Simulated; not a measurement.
**C4H13GaN2: single points with varied inputs**

How do the results and run time of C4H13GaN2 respond when the settings are drawn wide?

Method: the settings change from run to run; program: unnamed code, Gaussian basis.

1 further run of the same task is left out (it didn't finish).

## Step 1: The relaxed structure

The structure was relaxed beforehand with PBE0-D4 in a triple-zeta def2 set.

SMILES `CN(C)[NH][Ga]([CH3])[CH3]`, 20 atoms, charge 0, spin multiplicity 1.

Atoms are counted from 1 here; the program's logs count them from 0.

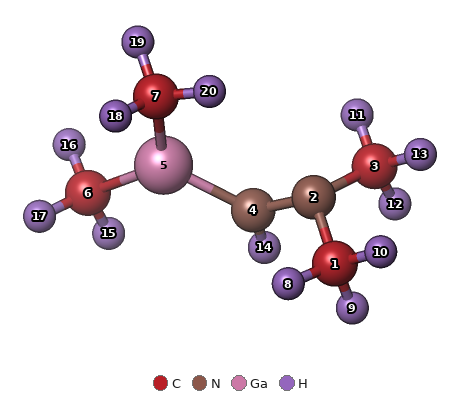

The structure; carbon red, nitrogen brown, gallium pink, hydrogen purple; atoms are numbered from 1 in the order of the file.

As a file:

```xyz
20
charge 0, multiplicity 1
C     2.0383   -0.8789    1.0609
N     1.1216   -0.8065   -0.0534
C     1.1711   -2.0019   -0.8631
N    -0.1832   -0.5519    0.3848
Ga   -1.1084    0.9688   -0.0579
C    -2.9255    1.0813    0.6864
C    -0.1636    2.2544   -1.1959
H     2.0073    0.0592    1.6159
H     1.7887   -1.7015    1.7568
H     3.0552   -1.0384    0.6942
H     0.5042   -1.8871   -1.7182
H     0.8611   -2.9024   -0.3006
H     2.1888   -2.1608   -1.2277
H    -0.5547   -1.2935    0.9771
H    -3.1638    0.2105    1.2996
H    -3.6655    1.1491   -0.1149
H    -3.0355    1.9765    1.3035
H    -0.0098    3.1997   -0.6691
H    -0.7345    2.4759   -2.1007
H     0.8082    1.8476   -1.4778
```

## Step 2: CAM-B3LYP/x2c-TZVPPall

This run has density fitting with def2-universal-jkfit, D3(BJ) with three-body dispersion, the search for lower states set to full.

in.yaml

```yaml
crystal:
  periodic: [false, false, false]
  atoms:
    - {symbol: C, position_ang: [2.038331, -0.878933, 1.060896]}
    - {symbol: N, position_ang: [1.121554, -0.806472, -0.053428]}
    - {symbol: C, position_ang: [1.171069, -2.001882, -0.863088]}
    - {symbol: N, position_ang: [-0.183170, -0.551875, 0.384774]}
    - {symbol: Ga, position_ang: [-1.108355, 0.968781, -0.057946]}
    - {symbol: C, position_ang: [-2.925460, 1.081273, 0.686430]}
    - {symbol: C, position_ang: [-0.163617, 2.254356, -1.195855]}
    - {symbol: H, position_ang: [2.007289, 0.059217, 1.615916]}
    - {symbol: H, position_ang: [1.788658, -1.701521, 1.756840]}
    - {symbol: H, position_ang: [3.055227, -1.038416, 0.694233]}
    - {symbol: H, position_ang: [0.504191, -1.887091, -1.718183]}
    - {symbol: H, position_ang: [0.861074, -2.902439, -0.300595]}
    - {symbol: H, position_ang: [2.188761, -2.160754, -1.227712]}
    - {symbol: H, position_ang: [-0.554734, -1.293476, 0.977120]}
    - {symbol: H, position_ang: [-3.163773, 0.210521, 1.299633]}
    - {symbol: H, position_ang: [-3.665511, 1.149094, -0.114930]}
    - {symbol: H, position_ang: [-3.035505, 1.976467, 1.303506]}
    - {symbol: H, position_ang: [-0.009777, 3.199659, -0.669120]}
    - {symbol: H, position_ang: [-0.734499, 2.475926, -2.100698]}
    - {symbol: H, position_ang: [0.808239, 1.847554, -1.477783]}
basis:
  gaussian: {orbitals: x2c-TZVPPall, fitting: {mean_field: def2-universal-jkfit}}
hamiltonian: {xc: {name: CAM-B3LYP}, dispersion: d3bjatm}
scf: {lower_state_search: full}
```

Run with:

```bash
$ dft run in.yaml --threads 2 --pin off --events-out ev --progress --plain --max-ram 20480MiB --backend cuda --devices 0, --max-vram 18GiB
```

The log of the run:

```text
Functional definition: CAM-B3LYP
  name "CAM-B3LYP"
  cite "Yanai, Tew & Handy, Chem. Phys. Lett. 393, 51 (2004) doi:10.1016/j.cplett.2004.06.011"
  cite "Iikura, Tsuneda, Yanai & Hirao, J. Chem. Phys. 115, 3540 (2001) doi:10.1063/1.1383587"
  cite "Becke, Phys. Rev. A 38, 3098 (1988) doi:10.1103/PhysRevA.38.3098"
  cite "Lee, Yang & Parr, Phys. Rev. B 37, 785 (1988) doi:10.1103/PhysRevB.37.785"
  cite "Vosko, Wilk & Nusair, Can. J. Phys. 58, 1200 (1980) doi:10.1139/p80-159"
  parameter alpha = 0.19
  parameter beta = 0.46
  parameter omega = 0.33/bohr
  parameter ac = 0.81
  # Exact exchange under (alpha + beta erf(omega r))/r, Becke's under what is left of 1/r.
  exchange = (1 - alpha - beta)*b88_x + beta*b88_x_sr(omega) + alpha*exact_x + beta*exact_x_lr(omega)
  correlation = (1 - ac)*vwn5_c + ac*lyp_c
954 factors; integrals over basis functions are off by at most 9.4e-1 eV
954 factors; integrals over basis functions are off by at most 2.1e-6 eV
mean field evaluation 1: about -60225.8054 eV, gradient 8.7e1 eV
mean field evaluation 2: about -60225.8067 eV, gradient 8.7e1 eV
mean field evaluation 4: about -60240.7154 eV, gradient 1.8e1 eV
mean field evaluation 8: about -60241.2440 eV, gradient 6.0e-2 eV
mean field evaluation 16: about -60241.2440 eV, gradient 7.9e-5 eV
mean field -60241.24402043 eV, -2213.8248847691 hartree, gradient 7.9e-5 eV, S^2 0.000000; 0 other end points of the search recorded, 0 dependent functions left out
reference -60241.24420926 eV, -2213.8248917086 hartree; 41, 41 occupied and 375, 375 virtual orbitals, 954 factors
Total energy: -60241.58961846 eV, -2213.8375852625 hartree
Relativity: scalar
```

It took 3.3 s on 1 × H100 (card shared with other runs) with 2 threads, shared host.

## Step 3: SPW92/def2-mTZVP

This run has atoms shaken by 0.08 Å.

in.yaml

```yaml
crystal:
  periodic: [false, false, false]
  atoms:
    - {symbol: C, position_ang: [2.012009, -0.750890, 1.082518]}
    - {symbol: N, position_ang: [1.001241, -0.912184, 0.039455]}
    - {symbol: C, position_ang: [1.342412, -2.019199, -1.077672]}
    - {symbol: N, position_ang: [-0.231099, -0.623798, 0.405736]}
    - {symbol: Ga, position_ang: [-1.080722, 0.924106, -0.029053]}
    - {symbol: C, position_ang: [-2.854881, 1.121045, 0.665305]}
    - {symbol: C, position_ang: [-0.385996, 2.326771, -1.210200]}
    - {symbol: H, position_ang: [2.007362, 0.016415, 1.662333]}
    - {symbol: H, position_ang: [1.751277, -1.591148, 1.795169]}
    - {symbol: H, position_ang: [3.107894, -0.963411, 0.607913]}
    - {symbol: H, position_ang: [0.456300, -1.782310, -1.742885]}
    - {symbol: H, position_ang: [0.963898, -2.934338, -0.334001]}
    - {symbol: H, position_ang: [2.128992, -2.110883, -1.157790]}
    - {symbol: H, position_ang: [-0.530333, -1.166421, 0.980729]}
    - {symbol: H, position_ang: [-3.146508, 0.193586, 1.327240]}
    - {symbol: H, position_ang: [-3.682100, 1.083431, -0.221817]}
    - {symbol: H, position_ang: [-3.088820, 1.941623, 1.313296]}
    - {symbol: H, position_ang: [0.067853, 3.203736, -0.684846]}
    - {symbol: H, position_ang: [-0.733594, 2.453583, -2.101274]}
    - {symbol: H, position_ang: [0.878184, 1.950164, -1.365100]}
basis:
  gaussian: {orbitals: def2-mTZVP}
hamiltonian: {xc: {name: SPW92}}
```

Run with:

```bash
$ dft run in.yaml --threads 2 --pin off --events-out ev --progress --plain --max-ram 20480MiB --backend cpu
```

The log of the run:

```text
Functional definition: SPW92
  name "SPW92"
  cite "Dirac, Proc. Camb. Phil. Soc. 26, 376 (1930) doi:10.1017/S0305004100016108"
  cite "Slater, Phys. Rev. 81, 385 (1951) doi:10.1103/PhysRev.81.385"
  cite "Perdew & Wang, Phys. Rev. B 45, 13244 (1992) doi:10.1103/PhysRevB.45.13244"
  exchange = slater_x
  correlation = pw_c
1959 factors; their error is unknown
mean field evaluation 1: about -59525.5298 eV, gradient 1.4e2 eV
mean field evaluation 2: about -59424.5483 eV, gradient 2.3e2 eV
mean field evaluation 4: about -59562.9340 eV, gradient 2.2e1 eV
mean field evaluation 8: about -59563.9924 eV, gradient 4.9e-1 eV
mean field evaluation 16: about -59563.8909 eV, gradient 9.2e-3 eV
mean field -59563.89085917 eV, -2188.9326152192 hartree, gradient 7.9e-5 eV, S^2 0.000000; 0 other end points of the search recorded, 0 dependent functions left out
reference -59563.89091314 eV, -2188.9326172027 hartree; 41, 41 occupied and 148, 148 virtual orbitals, 1959 factors
Total energy: -59563.89091314 eV, -2188.9326172027 hartree
```

Run time: 2.4 s. Hardware: 2 threads, shared host.

## Step 4: B97M-V/cc-pVTZ

Options: multiplicity 3.

in.yaml

```yaml
crystal:
  periodic: [false, false, false]
  atoms:
    - {symbol: C, position_ang: [2.038331, -0.878933, 1.060896]}
    - {symbol: N, position_ang: [1.121554, -0.806472, -0.053428]}
    - {symbol: C, position_ang: [1.171069, -2.001882, -0.863088]}
    - {symbol: N, position_ang: [-0.183170, -0.551875, 0.384774]}
    - {symbol: Ga, position_ang: [-1.108355, 0.968781, -0.057946]}
    - {symbol: C, position_ang: [-2.925460, 1.081273, 0.686430]}
    - {symbol: C, position_ang: [-0.163617, 2.254356, -1.195855]}
    - {symbol: H, position_ang: [2.007289, 0.059217, 1.615916]}
    - {symbol: H, position_ang: [1.788658, -1.701521, 1.756840]}
    - {symbol: H, position_ang: [3.055227, -1.038416, 0.694233]}
    - {symbol: H, position_ang: [0.504191, -1.887091, -1.718183]}
    - {symbol: H, position_ang: [0.861074, -2.902439, -0.300595]}
    - {symbol: H, position_ang: [2.188761, -2.160754, -1.227712]}
    - {symbol: H, position_ang: [-0.554734, -1.293476, 0.977120]}
    - {symbol: H, position_ang: [-3.163773, 0.210521, 1.299633]}
    - {symbol: H, position_ang: [-3.665511, 1.149094, -0.114930]}
    - {symbol: H, position_ang: [-3.035505, 1.976467, 1.303506]}
    - {symbol: H, position_ang: [-0.009777, 3.199659, -0.669120]}
    - {symbol: H, position_ang: [-0.734499, 2.475926, -2.100698]}
    - {symbol: H, position_ang: [0.808239, 1.847554, -1.477783]}
basis:
  gaussian: {orbitals: cc-pVTZ}
magnetization: {spin_polarized: true, initial_magnetization: 2}
hamiltonian: {xc: {name: B97M-V}}
output: {forces: true}
```

Run with:

```bash
$ dft run in.yaml --threads 2 --pin off --events-out ev --progress --plain --max-ram 20480MiB --backend cuda --devices 0, --max-vram 18GiB
```

The log of the run, cut to the lines that bear on the results:

```text
Functional definition: B97M-V
  name "B97M-V"
  cite "Mardirossian & Head-Gordon, J. Chem. Phys. 142, 074111 (2015) doi:10.1063/1.4907719"
  cite "Becke, J. Chem. Phys. 107, 8554 (1997) doi:10.1063/1.475007"
  cite "Vydrov & Van Voorhis, J. Chem. Phys. 133, 244103 (2010) doi:10.1063/1.3521275"
  # Of w^i u^j: cxij and so on, Table III.
[...]
  gx(w, u) = cx00 + cx01*u + cx02*u^2 + (cx10 + cx11*u)*w
  gss(w, u) = css00 + css02*u^2 + css10*w + (css32*w^3 + css42*w^4)*u^2
  gos(w, u) = cos00 + cos01*u + cos03*u^3 + cos10*w + cos32*w^3*u^2
[...]
      + integral(e_c_pw_mod_opposite_spin*gos(b97_w_opposite, b97_u_opposite)) + vv10(b, c)
2149 factors; their error is unknown
[...]
mean field -59705.99648273 eV, -2194.1549005622 hartree, gradient 5.1e-6 eV, S^2 2.007360; 10 other end points of the search recorded, 0 dependent functions left out
[...]
Atom 10 at     0.504191    -1.887091    -1.718183 Å, force     0.147880    -0.006682     0.147593 eV/Å
Atom 11 at     0.861074    -2.902439    -0.300595 Å, force     0.097719     0.136601    -0.078021 eV/Å
Atom 12 at     2.188761    -2.160754    -1.227712 Å, force    -0.262382     0.208888     0.173130 eV/Å
Atom 13 at    -0.554734    -1.293476     0.977120 Å, force    -0.005758    -0.346106     0.206426 eV/Å
Atom 14 at    -3.163773     0.210521     1.299633 Å, force    -0.027077     0.095620    -0.068401 eV/Å
Atom 15 at    -3.665511     1.149094    -0.114930 Å, force     0.103769    -0.108229     0.243681 eV/Å
Atom 16 at    -3.035505     1.976467     1.303506 Å, force     0.111922    -0.203589    -0.078288 eV/Å
Atom 17 at    -0.009777     3.199659    -0.669120 Å, force     0.090179    -0.201396    -0.188884 eV/Å
Atom 18 at    -0.734499     2.475926    -2.100698 Å, force     0.101595    -0.153634     0.178643 eV/Å
Atom 19 at     0.808239     1.847554    -1.477783 Å, force    -0.107045     0.097240     0.015505 eV/Å
Dipole moment:     0.671962    -0.940303     0.256356 e Å
```

It took 43 s on 1 × H100 (card shared with other runs) with 2 threads, shared host; peak host memory 1.4 GiB.

Largest force 4.089 eV/Å, dipole 5.69 D, ⟨S²⟩ 2.007.

## Step 5: PBEsol/pcseg-2

in.yaml, as its differences from that of step 4:

```diff
@@ -24,5 +24,3 @@
 basis:
-  gaussian: {orbitals: cc-pVTZ}
-magnetization: {spin_polarized: true, initial_magnetization: 2}
-hamiltonian: {xc: {name: B97M-V}}
-output: {forces: true}
+  gaussian: {orbitals: pcseg-2}
+hamiltonian: {xc: {name: PBEsol}}
```

Same command.

The log of the run:

```text
Functional definition: PBEsol
  name "PBEsol"
  cite "Perdew et al., Phys. Rev. Lett. 100, 136406 (2008) doi:10.1103/PhysRevLett.100.136406"
  cite "Perdew, Burke & Ernzerhof, Phys. Rev. Lett. 77, 3865 (1996) doi:10.1103/PhysRevLett.77.3865"
  parent pbesol
  exchange = pbesol_x
  correlation = pbesol_c
1998 factors; their error is unknown
mean field evaluation 1: about -59598.8258 eV, gradient 1.3e2 eV
mean field evaluation 2: about -59488.5509 eV, gradient 2.3e2 eV
mean field evaluation 4: about -59634.1232 eV, gradient 1.5e1 eV
mean field evaluation 8: about -59634.6089 eV, gradient 3.0e-1 eV
mean field evaluation 16: about -59634.5080 eV, gradient 5.7e-4 eV
mean field -59634.50803286 eV, -2191.5277484861 hartree, gradient 4.4e-5 eV, S^2 0.000000; 0 other end points of the search recorded, 0 dependent functions left out
reference -59634.50810618 eV, -2191.5277511807 hartree; 41, 41 occupied and 364, 364 virtual orbitals, 1998 factors
Total energy: -59634.50810618 eV, -2191.5277511807 hartree
```

Run time: 2.8 s. Hardware: 1 × H100 (card shared with other runs) with 2 threads, shared host.

(Continued in part 2 of 2.)

Hardware for the timed runs behind this: 2 threads (processor not recorded), plus one NVIDIA H100 GPU for 3 of the runs. Some GPUs were shared, and the program was a development build.
